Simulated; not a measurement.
# Charge state 0 of V_F-Pt_Mg in MgF2 (P4_2/mnm), part 2 of 2

How does the lattice of MgF2 (P4_2/mnm) respond to V_F-Pt_Mg at charge 0, and which states lie at the filling edge? The model is a cell of 72 host atoms with 1 site emptied and Pt put on another atom's site.

Plane-wave PAW DFT, PBEsol; relaxation and single points of a defect supercell.

So far: The starting structure; Relaxing the atoms, PBEsol.

## 3. Levels and charges at this geometry

Level of this step: plane-wave PAW DFT, PBEsol; single point of a neutral defect supercell on the structure relaxed with PBEsol; PAW set soft_1.

The relaxed structure is kept and the sampling changed to a 2×2×2 shifted mesh. This run also reports how far each state near the gap is spread, and the spin density at the nuclei.

The sampling is now a 2×2×2 shifted mesh.

Contents of q0_M1.point/input.yaml:

```yaml
crystal:
  checkpoint: "../q0_M1.relax.run"
  host: checkpoint
basis:
  ecutwfc: 420
  xc_grid: 2
hamiltonian:
  xc: pbesol
  pseudopotentials: { kind: paw, paw: { folder: soft_1 }, xc_functional: pbe }
kpoints:
  mp_grid: { grid: [2, 2, 2], shift: [0.5, 0.5, 0.5] }
magnetization:
  spin_polarized: true
  initial_magnetization: 1
  spin_locking: { lock_magnetization: hard }
scf:
  occupations: { method: fermi_dirac, width: 0.01 }
  max_iter: 80
output:
  forces: true
  eigenvalues: true
  charged_corrections:
    epsilon: [2.03, 2.03, 2.06]
    static_epsilon: [5.73, 5.73, 4.84]
    defect_position: [0.325866, 0.674134, 0.5]
  eigenstates: { localisation: true }
  populations: true
  efg: {}
checkpoint:
  read: "../q0_M1.relax.run"
  write: "../q0_M1.point.run"
  compress: false
  write_wavefunctions: false
  write_every: 100000
```

Started as:

```bash
$ dft run input.yaml --threads 4 --pin off --max-ram 15073MiB --backend cpu --events-out ev --progress --plain --runs-dir out
```

Numbers of over 12 decimals in the logs are rounded to 6 here.

The log of the run:

```text
[...]
crystal.checkpoint: the structure is that of <dir>, a `relax` run, at its step 7: its result, under pbesol at a charge of 0 e; 71 atoms read, 0 with a starting moment; crystal.structure_sha256 for this input is
Pt: output.efg is read without spin–orbit coupling, which moves field gradients at and beside such atoms by some per cent and up to a factor of two; PAW files take it under magnetization.noncollinear and magnetization.spin_orbit
[...]
Crystal: 71 atoms, lattice volume = 791.292 Å³
Basis set: ecut = 420 eV, 15483 PW (Γ), exchange–correlation on 128×128×128 points (8 copies of the dense FFT grid, shifted against one another)
Bands: 360, of which v1, the nominal top of the filled ones, is band 289 counted from 1 (288 counted from 0)
Symmetry: 1 space group operations
[...]
k-points: 4 of 8 (time reversal used)
[...]
Stability of the state it starts from, as read at its close in the collinear treatment: not read negative (Ritz values of 1 − χ₀K, real part plus size of imaginary part, from 1.1 to 2.1, by its mixing steps under no symmetry); [...]
Starting moments: Σ|m| = 1 μB on 71 of 71 sites; this step starts from the density that it was given
[...]
iter 1 solved again at ethr=2.72e-8 eV; its pass at ethr=3.10e-3 eV (dr2=1.57e-4 eV) is discarded
[...]
SCF iter   5: F=-94093.172957 eV  HF=-94093.172957 eV  |F-HF|=1.40e-9  |Δ(HF+E_count)|=   1.98e-9  Δρ=4.55e-7 (↑4.55e-7 ↓4.52e-7)  dr2=4.31e-9  dr2_m=5.62e-11  M=1.000 μB ∫|m|=1.149 μB  ethr=3.25e-12  ⟨swp⟩=3.2  Hψ=6680  notcnv=0
SCF 1 converged in 5 iterations: F = -94093.172957 eV  dr2 = 4.31e-9
[...]
SCF converged after 5 iterations
Magnetization: 1.0000 μB (289.0000 up, 288.0000 down)
Absolute magnetization: 1.1491 μB (∫|ρ↑−ρ↓|, with the PAW one-centre terms)
[...]
Per-site moments (μB) at R_I (Å): [(-3.82011761156137e-6, 0.818685), (-2.7454216169683866e-6, 0.818274), (3.8027000442743173e-6, 0.823916), [... 68 left out ...]
Free energy (F): -94093.172957 eV
[...]
Internal energy: -94093.172957 eV  (E = F + TS)
E sigma→0 (E₀):  -94093.172957 eV
Fermi energy:    6.713966 (↑ 7.009063, ↓ 6.307670) eV
[...]
--- Forces (eV/Å), atoms counted from 1 ---
  atom   1  Mg     0.00281120     0.00296903     0.00040835
  atom   2  Mg    -0.00585933     0.00433715     0.00076714
  [... 16 atoms left out ...]
  atom  19  Mg    -0.00404237    -0.00015471    -0.00194282
  [... 5 atoms left out ...]
  atom  25  Pt     0.00790570    -0.00767368     0.00088069
  [... 1 atom left out ...]
  atom  27  F      0.00080600    -0.00242705     0.00271272
  atom  28  F     -0.00695393    -0.00238729    -0.00896273
  atom  29  F     -0.00433458     0.00437872     0.00006019
  atom  30  Mg    -0.00015474     0.00129919     0.00553899
  [... 1 atom left out ...]
  atom  32  F      0.00266523     0.00648027     0.00703449
  [... 1 atom left out ...]
  atom  34  F      0.00347924    -0.00172425    -0.00411289
  [... 26 atoms left out ...]
  atom  61  Mg    -0.01169423     0.01205036     0.00636099
  [... 5 atoms left out ...]
  atom  67  Mg    -0.01443476     0.01301321    -0.00829040
  [... 4 atoms left out ...]
  max |Σ_I F_I| component: 1.04e-5 eV/Å
--- PAW observables at the nuclei: V_zz in 10²¹ V/m², potentials from the cell's mean, atoms counted from 1 ---
  [... 36 lines on atoms farther from the defect left out ...]
  atom  19  Mg V_zz =    -0.389553   η = 0.5816   by run symmetry: allowed
            electrostatic potential = -1100.483646 V   contact ρ = 7790.636796 e/Å³   contact ρ_s (e/Å³): all electrons -0.008834, valence -0.008288
  [... 10 lines on atoms farther from the defect left out ...]
  atom  25  Pt V_zz =    -7.324947   η = 0.8011   by run symmetry: allowed
[...]
atom  27  F  V_zz =    +8.974113   η = 0.9318   by run symmetry: allowed
[...]
atom  28  F  V_zz =    -8.363115   η = 0.9872   by run symmetry: allowed
[...]
atom  29  F  V_zz =    -4.045941   η = 0.3382   by run symmetry: allowed
[...]
atom  30  Mg V_zz =    -0.389007   η = 0.5761   by run symmetry: allowed
[...]
atom  32  F  V_zz =    -8.360182   η = 0.9868   by run symmetry: allowed
[...]
atom  34  F  V_zz =    +8.970946   η = 0.9322   by run symmetry: allowed
[...]
atom  61  Mg V_zz =    +1.682960   η = 0.0574   by run symmetry: allowed
[...]
atom  67  Mg V_zz =    +1.681547   η = 0.0556   by run symmetry: allowed
[...]
--- Band table (eV; the first three rows and the last of 8) ---
[...]
[... further k-points left out ...]
--- Löwdin populations: 71 sites ---
  site symbol       q [e]    m [muB]
     0     Mg      8.3443     0.0000
     1     Mg      8.3445    -0.0000
  [... 16 atoms left out ...]
    18     Mg      8.3443    -0.0004
  [... 5 atoms left out ...]
    24     Pt     17.4466     0.7970
  [... 1 atom left out ...]
    26      F      7.6704     0.0521
    27      F      7.6778     0.0584
    28      F      7.7792     0.0002
    29     Mg      8.3443    -0.0004
  [... 1 atom left out ...]
    31      F      7.6779     0.0584
  [... 1 atom left out ...]
    33      F      7.6704     0.0521
  [... 26 atoms left out ...]
    60     Mg      8.3792    -0.0070
  [... 5 atoms left out ...]
    66     Mg      8.3791    -0.0070
  [... 4 atoms left out ...]
  spilling = 0.004341 (of n_electrons = 577.000000)
```

The job ended after 2.7 min (4 threads of Arm Neoverse V2, shared host; peak memory 5.4 GiB).

The column dr2 measures how far the density is from self-consistency, as an energy; F and HF (Harris–Foulkes) agree once it is small.

Under PBEsol at a 2×2×2 shifted mesh the largest force component on this structure is 0.01 eV/Å.

States next to the filling edge at the first k-point, on the run's own zero (eigenstates.tsv). The participation number counts the atoms that a state is spread over, of 71; bands count from 0.

```
spin  band  energy (eV)  occupation  participation  largest share on  share
down   282        2.242        1.00           41.0               F29   0.04
down   283        2.627        1.00            1.7               F29   0.77
down   284        5.024        1.00            1.5              Pt25   0.82
down   285        5.132        1.00            1.9              Pt25   0.73
down   286        5.166        1.00            1.5              Pt25   0.80
down   287        5.337        1.00            1.4              Pt25   0.85
down   288        7.279        0.00            1.9              Pt25   0.71
down   289        8.095        0.00            5.1              Pt25   0.41
down   290       10.107        0.00           66.7              Pt25   0.03
down   291       10.679        0.00           32.0              Pt25   0.10
down   292       11.057        0.00           56.8               F22   0.03
  up   283        2.625        1.00            1.7               F29   0.77
  up   284        4.728        1.00            1.5              Pt25   0.82
  up   285        4.860        1.00            1.6              Pt25   0.80
  up   286        4.947        1.00            1.8              Pt25   0.74
  up   287        5.015        1.00            1.4              Pt25   0.85
  up   288        6.149        1.00            2.1              Pt25   0.67
  up   289        7.870        0.00            5.4              Pt25   0.40
  up   290       10.103        0.00           66.9              Pt25   0.03
  up   291       10.656        0.00           30.4              Pt25   0.10
  up   292       11.055        0.00           56.9               F22   0.03
  up   293       11.550        0.00           50.2               F39   0.04
```

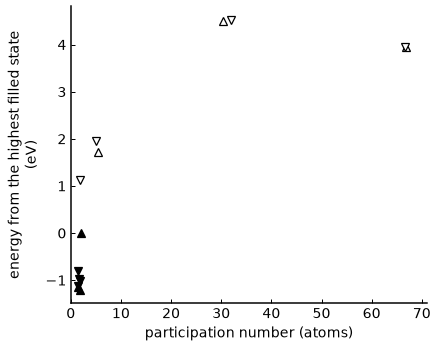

States next to the filling edge at the first k-point: energy against spread. Filled marks are occupied, open marks empty; triangles up and down are the spins.

Under PBEsol at the first k-point of a 2×2×2 shifted mesh, the highest filled state is spin up, spread over 2 of 71 atoms, and the lowest empty one, 1.13 eV above it, is spin down, spread over 2 of 71 atoms.

Valence electrons by atom (Löwdin), nearest atoms first, with the excess over far atoms of the same element, which can also hold differences between inequivalent host sites (the log counts sites from 0):

```
atom  distance from the centre (Å)  electrons  excess
Pt25                          0.47     17.447       -
 F34                          2.27      7.670  -0.106
 F27                          2.28      7.670  -0.106
 F28                          2.29      7.678  -0.099
 F32                          2.30      7.678  -0.098
Mg61                          2.73      8.379   0.035
Mg67                          2.73      8.379   0.035
 F29                          3.10      7.779   0.003
```

The largest moments in the atoms' spheres: Pt25 0.69, F28 0.05, F32 0.05, F27 0.05, F34 0.05, F47 0.00 μB.

Isotropic hyperfine couplings from the contact spin densities (Fermi contact term with core polarisation, no dipolar part), the largest:

```
atom  isotope  distance from the centre (Å)  contact spin density (e/Å³)  A (MHz)
Pt25    195Pt                          0.47                        -17.7  -2556.7
 F28      19F                          2.29                        0.640    399.3
 F32      19F                          2.30                        0.640    399.1
 F27      19F                          2.28                        0.559    348.6
 F34      19F                          2.27                        0.559    348.4
 F47      19F                          3.41                      -0.0217    -13.6
 F15      19F                          3.34                      -0.0128     -8.0
 F64      19F                          3.35                      -0.0128     -8.0
  F9      19F                          3.34                      -0.0119     -7.4
 F70      19F                          3.35                      -0.0119     -7.4
```

From the caveats of place-levels on the PBEsol run of this state at a 2×2×2 shifted mesh, each cut to its opening words:

- charge 0 (1 μB): its displacements don't fall off away from the defect: farther atoms stand 0.035 Å off the host's places
- charge 0 (1 μB): flagged: stability check not made

## 4. Results

- charge: 0
- total moment: 1.00 μB, locked in the input
- energy gained in the first finished relaxation of this state as set up: 3.24 eV, from the randomly displaced start
- largest displacement from the ideal sites: 0.52 Å
- atoms nearest to the centre: Pt 0.47, F 2.27, F 2.28, F 2.29, F 2.30, Mg 2.73, Mg 2.73 Å
- highest filled state at the first k-point: spin up, spread over 2 of 71 atoms
- lowest empty state at the first k-point: 1.13 eV above it, spin down, spread over 2 of 71 atoms
- largest moment in an atom's sphere: 0.69 μB on Pt25
- largest contact hyperfine coupling: -2557 MHz (195Pt, Pt25)

**Reading.** At charge 0 the cell relaxes by 3.24 eV from its start (a figure that depends in part on that start) in its first finished relaxation; after the last one (PBEsol) atoms stand up to 0.52 Å from the ideal sites; at the first k-point the highest filled state is spread over 2 of 71 atoms and the lowest empty one lies 1.13 eV above it. place-levels (PBEsol) holds charge 0 at 1 μB, and puts (+1/0) at 3.64 eV and (0/−1) at 4.62 eV above the valence top, with a gap of 6.89 eV. The energy fell by 3.239 eV from the randomly displaced start; against the sites as typed, Pt25 ends farthest off, by 0.52 Å, once the mean shift is taken out. Keep in mind: PBEsol makes the gap too small and tends to spread out bound carriers; spin–orbit coupling, which can matter with heavy atoms, is left out.

[Logs are printed without paths, hosts, clocks, repeated set-up lines and the standing remarks that a program may print on its own settings, such as how far it seeks lower states.]

[Hosts, paths, dates, database ids (printed as entryN), source tags and the programs' standing remarks are cut or masked in the printed files.]

[A defect's name tells the site on which it was built; relaxed atoms can leave that site.]

[For some hosts the program warned that the k-mesh of the response run may be too coarse for force constants and the static dielectric constant; such warnings are not shown here.]
